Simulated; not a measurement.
# CHGaP (doublet): relaxing a cheap start

Aim: relax a generated start of CHGaP (doublet) and see which bonds hold.

The runs use an electronic-structure code, Gaussian basis; UKS PBE0/def2-TZVP.

## Step 1: The starting structure

4 atoms, charge 0, spin multiplicity 2.

Atoms are counted from 1 here; the program's logs count them from 0.

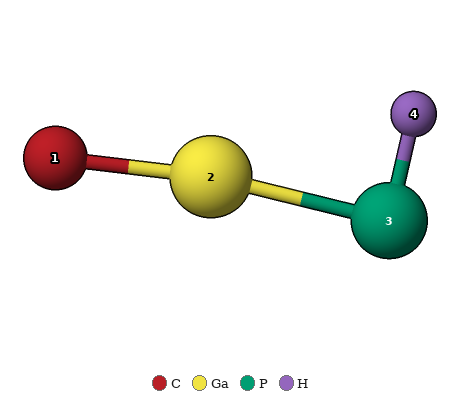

The starting geometry (carbon red, gallium yellow, phosphorus teal, hydrogen purple); atoms are numbered from 1 in the order of the file.

The start was built by rule and, where that kept it together, relaxed with GFN2-xTB. Sticks and bond lists go by distance. No spin-orbit coupling is included. 

## Step 2: Relaxation

Contents of in.yaml:

```yaml
crystal:
  periodic: [false, false, false]
  atoms:
    - {symbol: C, position_ang: [-2.459030, 0.134015, 0.000127]}
    - {symbol: Ga, position_ang: [-0.445702, 0.080520, 0.000234]}
    - {symbol: P, position_ang: [1.889258, -0.269934, -0.000723]}
    - {symbol: H, position_ang: [2.076421, 1.128189, 0.004545]}
basis:
  gaussian: {orbitals: def2-TZVP}
magnetization: {spin_polarized: true, initial_magnetization: 1}
hamiltonian: {xc: pbe0}
relax: {f_tol: 0.004, max_steps: 80}
```

On the command line:

```sh
$ dft run in.yaml --threads 1 --pin off --events-out ev --progress --plain --max-ram 2176MiB
```

Log:

```text
Functional definition: PBE0
  name "PBE0"
  cite "Adamo & Barone, J. Chem. Phys. 110, 6158 (1999) doi:10.1063/1.478522"
  cite "Perdew, Burke & Ernzerhof, Phys. Rev. Lett. 77, 3865 (1996) doi:10.1103/PhysRevLett.77.3865"
  parent pbe
  parameter a = 0.25
  parameter kappa = 0.804
  parameter beta = 0.06672455060314922
  exchange = (1 - a)*pbe_x(kappa = kappa, mu = beta*pi^2/3) + a*exact_x
  correlation = pbe_c(beta = beta)
919 factors; their error is unknown
mean field evaluation 1: about -62699.2059 eV, gradient 2.4e1 eV
mean field evaluation 2: about -62687.0768 eV, gradient 4.6e1 eV
mean field evaluation 4: about -62701.7469 eV, gradient 6.7e0 eV
mean field evaluation 8: about -62702.3500 eV, gradient 3.0e0 eV
mean field evaluation 16: about -62702.8110 eV, gradient 5.7e-2 eV
mean field evaluation 32: about -62686.4637 eV, gradient 4.4e1 eV
mean field evaluation 64: about -62702.3383 eV, gradient 2.8e-1 eV
mean field evaluation 96: about -62702.3639 eV, gradient 1.7e-5 eV
mean field -62702.81108575 eV, -2304.2858059095 hartree, gradient 3.3e-5 eV, S^2 1.632613; 10 other end points of the search recorded, 0 dependent functions left out
the calculation of the forces begins
reference -62702.81111390 eV, -2304.2858069441 hartree; 27, 26 occupied and 95, 96 virtual orbitals, 919 factors
relax step   1: F+E_penalty+E_count = -62702.81108575 eV  Δ(F+E_penalty+E_count) = +0.000e0 eV  max|allowed force component| = 1.224e0 eV/Å  Δτ_max = 0.0000 Å  (289 SCF iters, accepted)
these checks for a lower state are left out or cut short: starts, cluster_reference, orbital_swaps, neighbouring_geometries, increment
919 factors; their error is unknown
mean field evaluation 128: about -62702.8891 eV, gradient 2.4e-5 eV
mean field -62702.88914770 eV, -2304.2886746331 hartree, gradient 2.4e-5 eV, S^2 1.595528; 1 other end points of the search recorded, 0 dependent functions left out
the calculation of the forces begins
reference -62702.88917554 eV, -2304.2886756565 hartree; 27, 26 occupied and 95, 96 virtual orbitals, 919 factors
relax step   2: F+E_penalty+E_count = -62702.88914770 eV  Δ(F+E_penalty+E_count) = -7.806e-2 eV  max|allowed force component| = 5.523e-1 eV/Å  Δτ_max = 0.0746 Å  (107 SCF iters, accepted)
these checks for a lower state are left out or cut short: starts, cluster_reference, orbital_swaps, neighbouring_geometries, increment
919 factors; their error is unknown
mean field -62702.90508674 eV, -2304.2892603822 hartree, gradient 2.6e-5 eV, S^2 1.563597; 1 other end points of the search recorded, 0 dependent functions left out
the calculation of the forces begins
reference -62702.90511431 eV, -2304.2892613953 hartree; 27, 26 occupied and 95, 96 virtual orbitals, 919 factors
relax step   3: F+E_penalty+E_count = -62702.90508674 eV  Δ(F+E_penalty+E_count) = -1.594e-2 eV  max|allowed force component| = 1.111e-1 eV/Å  Δτ_max = 0.0539 Å  (127 SCF iters, accepted)
these checks for a lower state are left out or cut short: starts, cluster_reference, orbital_swaps, neighbouring_geometries, increment
919 factors; their error is unknown
mean field evaluation 160: about -62702.4555 eV, gradient 6.1e-1 eV
mean field -62702.90587285 eV, -2304.2892892711 hartree, gradient 2.5e-5 eV, S^2 1.567518; 1 other end points of the search recorded, 0 dependent functions left out
the calculation of the forces begins
reference -62702.90590046 eV, -2304.2892902858 hartree; 27, 26 occupied and 95, 96 virtual orbitals, 919 factors
relax step   4: F+E_penalty+E_count = -62702.90587285 eV  Δ(F+E_penalty+E_count) = -7.861e-4 eV  max|allowed force component| = 1.996e-2 eV/Å  Δτ_max = 0.0085 Å  (132 SCF iters, accepted)
these checks for a lower state are left out or cut short: starts, cluster_reference, orbital_swaps, neighbouring_geometries, increment
919 factors; their error is unknown
mean field -62702.90631823 eV, -2304.2893056387 hartree, gradient 2.6e-5 eV, S^2 1.565873; 1 other end points of the search recorded, 0 dependent functions left out
the calculation of the forces begins
reference -62702.90634583 eV, -2304.2893066530 hartree; 27, 26 occupied and 95, 96 virtual orbitals, 919 factors
relax step   5: F+E_penalty+E_count = -62702.90631823 eV  Δ(F+E_penalty+E_count) = -4.454e-4 eV  max|allowed force component| = 1.093e-2 eV/Å  Δτ_max = 0.0232 Å  (110 SCF iters, accepted)
these checks for a lower state are left out or cut short: starts, cluster_reference, orbital_swaps, neighbouring_geometries, increment
919 factors; their error is unknown
mean field evaluation 192: about -62702.9063 eV, gradient 2.0e-5 eV
mean field -62702.90634389 eV, -2304.2893065816 hartree, gradient 2.1e-5 eV, S^2 1.566625; 1 other end points of the search recorded, 0 dependent functions left out
the calculation of the forces begins
reference -62702.90637149 eV, -2304.2893075958 hartree; 27, 26 occupied and 95, 96 virtual orbitals, 919 factors
relax step   6: F+E_penalty+E_count = -62702.90634389 eV  Δ(F+E_penalty+E_count) = -2.566e-5 eV  max|allowed force component| = 2.082e-3 eV/Å  Δτ_max = 0.0053 Å  (129 SCF iters, accepted)
919 factors; their error is unknown
mean field evaluation 224: about -62702.9063 eV, gradient 5.4e-2 eV
mean field evaluation 256: about -62702.9063 eV, gradient 1.4e-3 eV
mean field evaluation 288: about -62702.6523 eV, gradient 5.8e-5 eV
mean field evaluation 320: about -62702.8813 eV, gradient 5.6e-1 eV
mean field -62702.90634389 eV, -2304.2893065816 hartree, gradient 2.1e-5 eV, S^2 1.566625; 14 other end points of the search recorded, 0 dependent functions left out
the calculation of the forces begins
reference -62702.90637149 eV, -2304.2893075958 hartree; 27, 26 occupied and 95, 96 virtual orbitals, 919 factors
Total energy: -62702.90637149 eV, -2304.2893075958 hartree
Atom 0 at    -2.329619     0.184463     0.000336 Å, force    -0.000642     0.000416     0.000001 eV/Å
Atom 1 at    -0.424205     0.021938     0.000018 Å, force     0.000620    -0.000673    -0.000002 eV/Å
Atom 2 at     1.836976    -0.277983    -0.000761 Å, force     0.000275     0.002082     0.000008 eV/Å
Atom 3 at     1.977795     1.144372     0.004591 Å, force    -0.000253    -0.001825    -0.000007 eV/Å
Dipole moment:     0.647115     0.033573     0.000225 e Å
```

Run time: 3.5 min. Hardware: 1 thread of Arm Neoverse V2, shared host; peak memory 0.5 GiB.

The steps of the relaxation:

| step | energy from step 1 (eV) | largest force component (eV/Å) |
| --- | --- | --- |
| 1 | 0.0000 | 1.2235 |
| 2 | -0.0781 | 0.5523 |
| 3 | -0.0940 | 0.1111 |
| 4 | -0.0948 | 0.0200 |
| 5 | -0.0952 | 0.0109 |
| 6 | -0.0953 | 0.0021 |

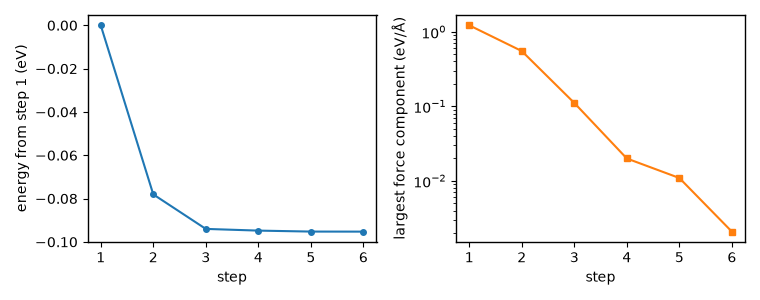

Energy and force, step by step.

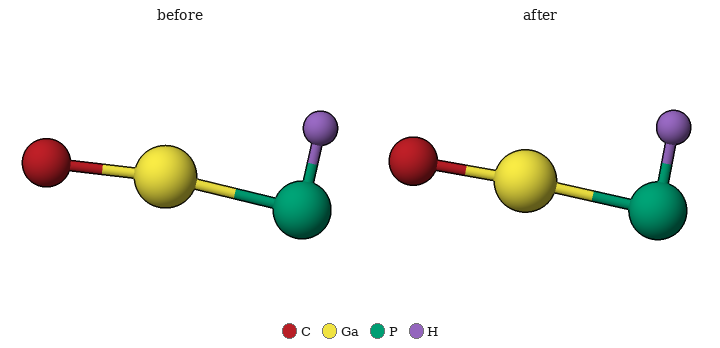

Before and after, at one scale.

Bonds that changed most:

| bond | before (Å) | after (Å) | change (Å) |
| --- | --- | --- | --- |
| C1–Ga2 | 2.014 | 1.912 | -0.102 |
| Ga2–P3 | 2.361 | 2.281 | -0.080 |
| P3–H4 | 1.411 | 1.429 | +0.019 |

Mulliken charges at the end point, from the report:

| atom | value (e) |
| --- | --- |
| C1 | -0.32 |
| Ga2 | 0.35 |
| P3 | -0.14 |
| H4 | 0.10 |

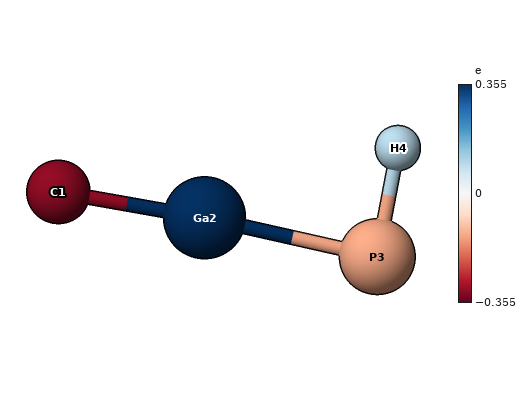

Mulliken charges at the end point, from the report, as colours on the atoms.

At the end: Bond lengths: C1–Ga2 1.912 Å, Ga2–P3 2.281 Å, P3–H4 1.429 Å. Angles: C1–Ga2–P3 177.3°, Ga2–P3–H4 88.1°.

## Step 3: Results

| quantity | value |
| --- | --- |
| steps | 6 |
| energy gained | 0.095 eV |
| shift from the start (rms) | 0.095 Å |
| total energy | -62702.9064 eV |
| dipole moment | 3.11 D |
| ⟨S²⟩ | 1.567 |

In words: The bonds of the start are those of the end. C1–Ga2 went from 2.014 to 1.912 Å. The determinant is spin-contaminated (excess 0.82). No vibrations were run, so this is a stationary point, not a proven minimum, and this spin need not be the ground state's.
